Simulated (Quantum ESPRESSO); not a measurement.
# Angle-resolved view of monolayer P, part 4 of 5

Aim: the bands that angle-resolved photoemission would see on monolayer P, and the vacuum level.

Quantum ESPRESSO 7.5; DFT, PBEsol, plane waves, ultrasoft GBRV pseudopotentials, scalar-relativistic.

So far, gap on the k-mesh (eV): step 2 (relaxing the atoms) 0.710; step 3 (self-consistent run) 0.710.

## Step 5: Projected DOS and spectra (continued)

The intensity has structure finer than the step of the table below, so its rows give means over 1 eV, whole bins alone (the curve runs from -15.6 to 1.38 eV). Peaks (eV: height): P K-beta -3.3: 99.8, -1.6: 96.5; P K-beta, E along x -3.3: 111, -1.7: 97.4; P K-beta, E along y -9.7: 28.6, -5.1: 92.8, -3.4: 92.4; P K-beta, E along z -3.2: 98.5, -1.4: 149; P L2,3 -12.4: 99.7, -9.3: 99.3, -4.4: 41.3, -1.6: 43.8.

Shapes are the site's partial DOS without matrix elements, which overweights lines from ligand s bands. The intensity by emission energy less the core level's binding energy, zero at the valence-band maximum; means over each step; values in % of the unpolarised maximum:

| emission energy less the core level's binding energy (eV) | P K-beta | P K-beta, E along x | P K-beta, E along y | P K-beta, E along z | P L2,3 |
| --- | --- | --- | --- | --- | --- |
| -15 | 6.12 | 6.40 | 5.81 | 6.14 | 44.0 |
| -14 | 10.2 | 11.3 | 11.0 | 8.41 | 63.6 |
| -13 | 13.3 | 14.4 | 15.3 | 10.0 | 82.0 |
| -12 | 13.3 | 12.0 | 17.5 | 10.2 | 80.1 |
| -11 | 10.9 | 8.85 | 15.8 | 8.04 | 38.9 |
| -10 | 18.0 | 16.0 | 24.7 | 13.4 | 62.7 |
| -9 | 22.9 | 25.3 | 22.2 | 21.2 | 77.7 |
| -8 | 19.6 | 21.3 | 19.1 | 18.6 | 44.6 |
| -7 | 22.7 | 24.0 | 21.8 | 22.3 | 23.5 |
| -6 | 54.7 | 55.1 | 65.8 | 43.3 | 21.7 |
| -5 | 79.0 | 79.1 | 87.7 | 70.1 | 25.4 |
| -4 | 79.6 | 82.5 | 78.2 | 78.1 | 33.5 |
| -3 | 89.4 | 98.6 | 81.1 | 88.7 | 24.8 |
| -2 | 86.7 | 87.1 | 58.6 | 114 | 30.7 |
| -1 | 73.6 | 73.9 | 25.0 | 122 | 29.2 |
| 0 | 22.4 | 22.6 | 6.73 | 37.8 | 4.29 |

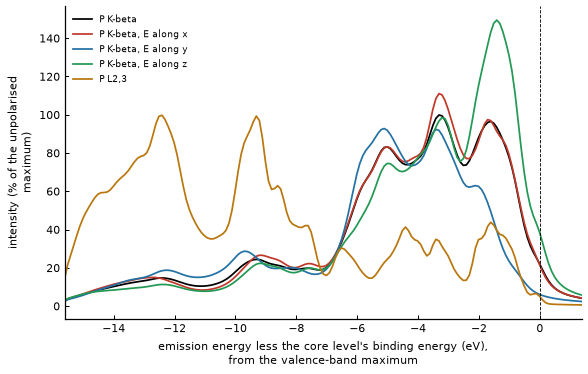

Intensity against emission energy less the core level's binding energy.

Window up to 5.0 eV. Shell moments, by row:

| element | shell | occupied states an atom | centre of occupied part (eV) | rms width of occupied part (eV) | centre up to the window's top (eV) | rms width up to the window's top (eV) |
| --- | --- | --- | --- | --- | --- | --- |
| P | 3s | 1.629 | -9.59 | 4.068 | -7.941 | 5.648 |
| P | 3p | 3.286 | -4.684 | 3.376 | -1.953 | 4.578 |

Shapes are the site's partial DOS without matrix elements, which overweights lines from ligand s bands. Emission peaks, by row:

| line | energy (eV) | height (%) |
| --- | --- | --- |
| P K-beta | -12.44 | 14.68 |
| P K-beta | -9.29 | 24.42 |
| P K-beta | -7.64 | 19.79 |
| P K-beta | -5.04 | 83.33 |
| P K-beta | -3.29 | 100 |
| P K-beta | -1.64 | 96.54 |
| P K-beta, E along x | -12.74 | 14.97 |
| P K-beta, E along x | -9.19 | 26.62 |
| P K-beta, E along x | -7.59 | 22.24 |
| P K-beta, E along x | -5.04 | 83.28 |
| P K-beta, E along x | -3.29 | 111.2 |
| P K-beta, E along x | -1.69 | 97.66 |
| P K-beta, E along y | -12.24 | 18.75 |
| P K-beta, E along y | -9.69 | 28.69 |
| P K-beta, E along y | -8.19 | 20.09 |
| P K-beta, E along y | -5.14 | 92.84 |
| P K-beta, E along y | -3.39 | 92.52 |
| P K-beta, E along y | -2.09 | 62.99 |
| P K-beta, E along z | -12.39 | 11.29 |
| P K-beta, E along z | -9.19 | 22.37 |
| P K-beta, E along z | -7.54 | 19.88 |
| P K-beta, E along z | -4.99 | 74.69 |
| P K-beta, E along z | -3.19 | 98.64 |
| P K-beta, E along z | -1.44 | 149.5 |
| P L2,3 | -12.44 | 100 |
| P L2,3 | -9.29 | 99.58 |
| P L2,3 | -8.59 | 63.03 |
| P L2,3 | -7.64 | 42.39 |
| P L2,3 | -6.49 | 30.41 |
| P L2,3 | -4.44 | 41.33 |
| P L2,3 | -3.39 | 35.18 |
| P L2,3 | -1.59 | 43.83 |

Table of broadened DOS, unweighted empty DOS by E, zero at the valence-band maximum; read off at these points:

| E (eV) | broadened DOS, unweighted empty DOS (states/eV/cell) |
| --- | --- |
| -0.50 | 0 |
| 0.00 | 8.6e-4 |
| 0.50 | 0.112 |
| 1.00 | 0.890 |
| 1.50 | 2.16 |
| 2.00 | 2.45 |
| 2.50 | 3.69 |
| 2.63 | 3.78 |
| 3.00 | 3.31 |
| 3.50 | 2.91 |
| 4.00 | 1.98 |

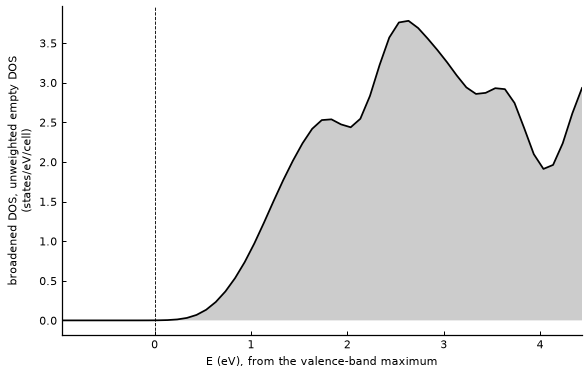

Broadened DOS, unweighted empty DOS against E.

Recipe: projected DOS times atomic cross section and asymmetry factor (linear light, 0° from the polarisation), occupied states only, a Lorentzian width of 0.1 eV growing by 0.05 eV per eV of binding energy, and a resolution of 0.1 eV. Each atom is damped by exp[−depth/(λ cos θ)], θ = 60° from the normal, λ from the universal curve. Curves are cut 10 eV under the photon energy, above any shell that the free atom's threshold puts out of reach, or at the lower edge of the window: 11.2 eV at 21.2 eV, 15.6 eV at 60 eV, 15.6 eV at 150 eV, 15.6 eV at 1486.7 eV and 15.6 eV at 8047.8 eV. Matrix elements of the solid and inelastic losses aren't modelled, nor non-dipole terms, which matter above 3 keV.

Share of each shell in the spectrum's area (%), by photon energy:

| shell | 21.2 eV | 60 eV | 150 eV | 1486.7 eV | 8047.8 eV |
| --- | --- | --- | --- | --- | --- |
| P 3s | 6.0 | 41.2 | 36.5 | 76.7 | 95.9 |
| P 3p | 94.0 | 58.8 | 63.5 | 23.3 | 4.1 |

Cross sections used, in Mb an electron:

| shell | 21.2 eV | 60 eV | 150 eV | 1486.7 eV | 8047.8 eV |
| --- | --- | --- | --- | --- | --- |
| P 3s | 0.075 | 0.18 | 0.054 | 7.5e-4 | 1.1e-5 |
| P 3p | 0.40 | 0.17 | 0.052 | 1.6e-4 | 4.8e-7 |

## Step 6: Bands by layer

The bands are solved at chosen points on the fixed potential, and their plane-wave coefficients give each state's share by layer.

Contents of bands.in:

```
&control
  calculation = 'bands'
  prefix = 'pes'
  outdir = './tmp'
  pseudo_dir = './pp'
  verbosity = 'high'
/
&system
  ibrav = 0
  nat = 4
  ntyp = 1
  ecutwfc = 40.0
  ecutrho = 200.0
  occupations = 'smearing'
  nbnd = 18
  smearing = 'fd'
  degauss = 0.00147
/
&electrons
  conv_thr = 2.4e-08
  mixing_beta = 0.3
  electron_maxstep = 120
  mixing_mode = 'local-TF'
  diago_full_acc = .true.
/
ATOMIC_SPECIES
P 30.9738 p_pbesol_v1.5.uspp.F.UPF
CELL_PARAMETERS angstrom
 4.379300180 0.000000000 0.000000000
 0.000000000 3.316400230 0.000000000
 0.000000000 0.000000000 17.130766900
ATOMIC_POSITIONS crystal
P 0.418834220 0.000000000 0.561716790
P 0.081165780 0.500000000 0.561716790
P 0.918834220 0.500000000 0.438283210
P 0.581165780 0.000000000 0.438283210
K_POINTS crystal
48
 0.50000000 0.00000000 0.00000000 1
 0.45000000 0.00000000 0.00000000 1
 0.40000000 0.00000000 0.00000000 1
 0.35000000 0.00000000 0.00000000 1
 0.30000000 0.00000000 0.00000000 1
 0.25000000 0.00000000 0.00000000 1
 ! [... 40 more points ...]
 0.50000000 0.07142857 0.00000000 1
 0.50000000 0.03571429 0.00000000 1
```

On the command line:

```bash
$ OMP_NUM_THREADS=1 mpirun -n 4 pw.x -nk 4 -in bands.in > bands.out
```

The program printed:

```text
[banner, memory and clock lines left out]
Program PWSCF v.7.5 starts

          URL

     Atomic positions and unit cell read from directory:
     ./tmp/pes.save/

     Message from routine setup:
     using ibrav=0 with symmetry is DISCOURAGED, use correct ibrav instead

     G-vector sticks info

     bravais-lattice index     =            0
     lattice parameter (alat)  =       8.2757  a.u.
     unit-cell volume          =    1678.9782 (a.u.)^3
     number of atoms/cell      =            4
     number of atomic types    =            1
     number of electrons       =        20.00
     number of Kohn-Sham states=           18
     kinetic-energy cutoff     =      40.0000  Ry
     charge density cutoff     =     200.0000  Ry
     Exchange-correlation= SLA  PW   PSX  PSC
                           (   1   4  10   8   0   0   0)

     celldm(1)=   8.275678  celldm(2)=   0.000000  celldm(3)=   0.000000
     celldm(4)=   0.000000  celldm(5)=   0.000000  celldm(6)=   0.000000

     crystal axes: (cart. coord. in units of alat)
               a(1) = (   1.000000   0.000000   0.000000 )
               a(2) = (   0.000000   0.757290   0.000000 )
               a(3) = (   0.000000   0.000000   3.911759 )

     reciprocal axes: (cart. coord. in units 2 pi/alat)
               b(1) = (  1.000000  0.000000  0.000000 )
               b(2) = (  0.000000  1.320498  0.000000 )
               b(3) = (  0.000000  0.000000  0.255639 )

     PseudoPot. # 1 for P  read from file:
     ./pp/p_pbesol_v1.5.uspp.F.UPF
     Pseudo is Ultrasoft + core correction, Zval =  5.0
     Generated by new atomic code, or converted to UPF format
     Using radial grid of  903 points,  6 beta functions with:
                l(1) =   0
                l(2) =   0
                l(3) =   1
                l(4) =   1
                l(5) =   2
                l(6) =   2
     Q(r) pseudized with  8 coefficients,  rinner =    1.300   1.300   1.300
                                                       1.300   1.300

     atomic species   valence    mass     pseudopotential
     P                 5.00    30.97380     P ( 1.00)

      8 Sym. Ops., with inversion, found ( 4 have fractional translation)

                                    s                        frac. trans.

      isym =  1     identity

 cryst.   s( 1) = (     1          0          0      )
                  (     0          1          0      )
                  (     0          0          1      )

 cart.    s( 1) = (  1.0000000  0.0000000  0.0000000 )
                  (  0.0000000  1.0000000  0.0000000 )
                  (  0.0000000  0.0000000  1.0000000 )

      isym =  2     180 deg rotation - cart. axis [0,0,1]

 cryst.   s( 2) = (    -1          0          0      )    f =(  0.5000000 )
                  (     0         -1          0      )       (  0.5000000 )
                  (     0          0          1      )       (  0.0000000 )

 cart.    s( 2) = ( -1.0000000  0.0000000  0.0000000 )    f =(  0.5000000 )
                  (  0.0000000 -1.0000000  0.0000000 )       (  0.3786450 )
                  (  0.0000000  0.0000000  1.0000000 )       (  0.0000000 )

      isym =  3     180 deg rotation - cart. axis [0,1,0]

 cryst.   s( 3) = (    -1          0          0      )
                  (     0          1          0      )
                  (     0          0         -1      )

 cart.    s( 3) = ( -1.0000000  0.0000000  0.0000000 )
                  (  0.0000000  1.0000000  0.0000000 )
                  (  0.0000000  0.0000000 -1.0000000 )

      isym =  4     180 deg rotation - cart. axis [1,0,0]

 cryst.   s( 4) = (     1          0          0      )    f =( -0.5000000 )
                  (     0         -1          0      )       (  0.5000000 )
                  (     0          0         -1      )       (  0.0000000 )

 cart.    s( 4) = (  1.0000000  0.0000000  0.0000000 )    f =( -0.5000000 )
                  (  0.0000000 -1.0000000  0.0000000 )       (  0.3786450 )
                  (  0.0000000  0.0000000 -1.0000000 )       (  0.0000000 )

      isym =  5     inversion

 cryst.   s( 5) = (    -1          0          0      )
                  (     0         -1          0      )
                  (     0          0         -1      )

 cart.    s( 5) = ( -1.0000000  0.0000000  0.0000000 )
                  (  0.0000000 -1.0000000  0.0000000 )
                  (  0.0000000  0.0000000 -1.0000000 )

      isym =  6     inv. 180 deg rotation - cart. axis [0,0,1]

 cryst.   s( 6) = (     1          0          0      )    f =( -0.5000000 )
                  (     0          1          0      )       ( -0.5000000 )
                  (     0          0         -1      )       (  0.0000000 )

 cart.    s( 6) = (  1.0000000  0.0000000  0.0000000 )    f =( -0.5000000 )
                  (  0.0000000  1.0000000  0.0000000 )       ( -0.3786450 )
                  (  0.0000000  0.0000000 -1.0000000 )       (  0.0000000 )

      isym =  7     inv. 180 deg rotation - cart. axis [0,1,0]

 cryst.   s( 7) = (     1          0          0      )
                  (     0         -1          0      )
                  (     0          0          1      )

 cart.    s( 7) = (  1.0000000  0.0000000  0.0000000 )
                  (  0.0000000 -1.0000000  0.0000000 )
                  (  0.0000000  0.0000000  1.0000000 )

[...]
Crystallographic axes

     site n.     atom                  positions (cryst. coord.)
         1        P      tau(   1) = (  0.4188342  0.0000000  0.5617168  )
         2        P      tau(   2) = (  0.0811658  0.5000000  0.5617168  )
         3        P      tau(   3) = (  0.9188342  0.5000000  0.4382832  )
         4        P      tau(   4) = (  0.5811658  0.0000000  0.4382832  )

     number of k points=    48  Fermi-Dirac smearing, width (Ry)=  0.0015
                       cart. coord. in units 2pi/alat
        k(    1) = (   0.5000000   0.0000000   0.0000000), wk =   0.0416667
        k(    2) = (   0.4500000   0.0000000   0.0000000), wk =   0.0416667
        k(    3) = (   0.4000000   0.0000000   0.0000000), wk =   0.0416667
        k(    4) = (   0.3500000   0.0000000   0.0000000), wk =   0.0416667
        k(    5) = (   0.3000000   0.0000000   0.0000000), wk =   0.0416667
        k(    6) = (   0.2500000   0.0000000   0.0000000), wk =   0.0416667
        k(    7) = (   0.2000000   0.0000000   0.0000000), wk =   0.0416667
        k(    8) = (   0.1500000   0.0000000   0.0000000), wk =   0.0416667
        k(    9) = (   0.1000000   0.0000000   0.0000000), wk =   0.0416667
        k(   10) = (   0.0500000   0.0000000   0.0000000), wk =   0.0416667
[...]
cryst. coord.
[...]
k(   44) = (   0.5000000   0.1785714   0.0000000), wk =   0.0416667
        k(   45) = (   0.5000000   0.1428571   0.0000000), wk =   0.0416667
        k(   46) = (   0.5000000   0.1071429   0.0000000), wk =   0.0416667
        k(   47) = (   0.5000000   0.0714286   0.0000000), wk =   0.0416667
        k(   48) = (   0.5000000   0.0357143   0.0000000), wk =   0.0416667

     Dense  grid:    80165 G-vectors     FFT dimensions: (  40,  30, 150)

     Smooth grid:    57403 G-vectors     FFT dimensions: (  36,  30, 135)

     Dynamical RAM for                 wfc:       1.97 MB

     Dynamical RAM for     wfc (w. buffer):       1.97 MB

     Dynamical RAM for           str. fact:       1.22 MB

     Dynamical RAM for           local pot:       0.00 MB

     Dynamical RAM for          nlocal pot:       7.88 MB

     Dynamical RAM for                qrad:       1.14 MB

     Dynamical RAM for          rho,v,vnew:       7.79 MB

     Dynamical RAM for           G-vectors:       5.03 MB

     Dynamical RAM for          h,s,v(r/c):       0.06 MB

     Dynamical RAM for          <psi|beta>:       0.02 MB

     Dynamical RAM for                 psi:       3.94 MB

     Dynamical RAM for                hpsi:       3.94 MB

     Dynamical RAM for                spsi:       3.94 MB

     Dynamical RAM for      wfcinit/wfcrot:       3.95 MB

     Dynamical RAM for           addusdens:      59.02 MB

     The potential is recalculated from file :
     ./tmp/pes.save/charge-density

     negative rho (up, down):  2.856E-04 0.000E+00
     Starting wfcs are   16 randomized atomic wfcs +    2 random wfcs

     Band Structure Calculation
     Davidson diagonalization with overlap

     Computing kpt #:     1  of    12 on this pool

     Computing kpt #:     2  of    12 on this pool
     c_bands:  1 eigenvalues not converged

     Computing kpt #:     3  of    12 on this pool

     Computing kpt #:     4  of    12 on this pool

     Computing kpt #:     5  of    12 on this pool

     Computing kpt #:     6  of    12 on this pool

     Computing kpt #:     7  of    12 on this pool

     Computing kpt #:     8  of    12 on this pool

     Computing kpt #:     9  of    12 on this pool

     Computing kpt #:    10  of    12 on this pool

     Computing kpt #:    11  of    12 on this pool

     Computing kpt #:    12  of    12 on this pool

     ethr =  1.20E-10,  avg # of iterations = 82.2

     End of band structure calculation

          k = 0.5000 0.0000 0.0000 (  7176 PWs)   bands (ev):

   -15.2308 -15.2308  -9.9010  -9.9010  -4.4034  -4.4034  -3.9568  -3.9568
    -2.2847  -2.2847   0.6926   0.6926   2.0472   2.0472   2.3682   2.3682
     4.9353   4.9353

          k = 0.4500 0.0000 0.0000 (  7174 PWs)   bands (ev):

   -15.4524 -15.0021 -10.1301  -9.6324  -4.6691  -4.1192  -4.1083  -3.8071
    -2.7158  -1.8969   0.6252   0.6954   1.8899   2.0852   2.2524   2.6294
     4.6174   5.2389

          k = 0.4000 0.0000 0.0000 (  7156 PWs)   bands (ev):

   -15.6612 -14.7732 -10.3139  -9.3300  -4.9105  -4.2564  -3.8387  -3.6644
    -3.1489  -1.5947   0.5220   0.6408   1.7727   1.7838   2.5012   2.8848
     4.3164   4.9175

          k = 0.3500 0.0000 0.0000 (  7156 PWs)   bands (ev):

   -15.8529 -14.5526 -10.4471  -9.0005  -5.1243  -4.3967  -3.8060  -3.5340
    -3.3288  -1.4454   0.4575   0.5504   1.4384   1.7301   2.7886   3.1453
     4.0434   4.5853

          k = 0.3000 0.0000 0.0000 (  7167 PWs)   bands (ev):

   -16.0243 -14.3495 -10.5255  -8.6514  -5.3079  -4.5251  -4.2127  -3.4200
    -3.0548  -1.5081   0.4455   0.5077   1.0971   1.7275   3.1087   3.4116
     3.8055   4.2769

          k = 0.2500 0.0000 0.0000 (  7195 PWs)   bands (ev):

[...]
3.7229   3.9924

          k = 0.2000 0.0000 0.0000 (  7203 PWs)   bands (ev):

[...]
3.8159   3.9914

          k = 0.1500 0.0000 0.0000 (  7203 PWs)   bands (ev):

[...]
4.1787   4.2126

          k = 0.1000 0.0000 0.0000 (  7201 PWs)   bands (ev):

[...]
4.2164   4.5172

          k = 0.0500 0.0000 0.0000 (  7205 PWs)   bands (ev):

[...]
k = 0.5000 0.2358 0.0000 (  7176 PWs)   bands (ev):

[...]
5.1034   5.1034

          k = 0.5000 0.1886 0.0000 (  7168 PWs)   bands (ev):

[...]
5.2020   5.2020

          k = 0.5000 0.1415 0.0000 (  7180 PWs)   bands (ev):

[...]
-2.0914  -2.0914   1.2005   1.2005   1.9840   1.9840   2.6997   2.6997
     5.0963   5.0963

          k = 0.5000 0.0943 0.0000 (  7164 PWs)   bands (ev):

   -15.1731 -15.1731  -9.8703  -9.8703  -4.5339  -4.5339  -4.3631  -4.3631
    -2.1138  -2.1138   0.9639   0.9639   1.9591   1.9591   2.5269   2.5269
     5.0085   5.0085

          k = 0.5000 0.0472 0.0000 (  7166 PWs)   bands (ev):

   -15.2164 -15.2164  -9.8931  -9.8931  -4.3956  -4.3956  -4.1236  -4.1236
    -2.2174  -2.2174   0.7656   0.7656   2.0110   2.0110   2.4152   2.4152
     4.9539   4.9539

     XML data file, pseudopotentials, collected wavefunctions

                                        0.00s GPU  (    1137 calls)
```

Wall time 41 s (4 MPI ranks of Intel Xeon Platinum 8375C at 2.90GHz (Ice Lake), shared host); 2.7 min of CPU time.

[end of part 4 of 5]

[Logs are printed without paths, hosts, clocks, repeated set-up lines and the standing remarks that a program may print on its own settings, such as how far it seeks lower states.]

[Hosts, paths, dates, database ids (printed as entryN), source tags and the programs' standing remarks are cut or masked in the printed files.]

[Maps of the electrostatic potential energy from the unnamed code leave out the sawtooth potential of an applied field or a dipole correction, so their vacuum need not be flat; work functions include it.]
